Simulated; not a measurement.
# From density of states to photoemission: TaAl₃

TaAl₃, tetragonal, space group I4/mmm (No. 139); a = 3.841 Å and c = 8.540 Å. Calculated with the r²SCAN functional (a plane-wave cutoff of 500 eV and 12 × 12 × 12 k-points); the density of states was taken on 18 × 18 × 18 k-points. Each shell's density of states is weighted with its atomic cross section and its angular factor (linearly polarised light, analyser at 0°) and broadened (Gaussian of 0.3 eV, Lorentzian of 0.05 eV growing by 0.03 eV per eV of depth).

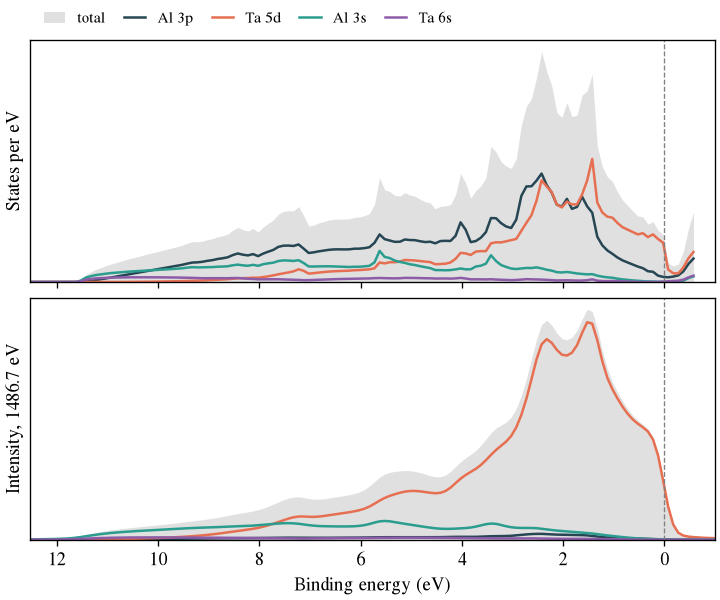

Of the filled states in the plot 33 % are Ta 5d, but they give 80 % of the intensity that these states yield at 1486.7 eV, since their cross section per electron is the larger one. In the plot the spectrum peaks at 1.5 eV (Ta 5d, 94 %), 2.3 eV (Ta 5d, 92 %) and 5.1 eV (Ta 5d, 70 %).

Measured spectra hold satellites and a background too, and their peaks are shifted by self-energy effects. The run has no spin–orbit coupling, which matters for Ta.

Run time: 17 s on 4 threads of Intel Xeon Platinum 8488C (Sapphire Rapids), shared host (SCF, states at listed k-points, bands and DOS, r2SCAN, TaAl3, 4 atoms, k-mesh 12×12×12, cutoff 500 eV, dense mesh 18×18×18).
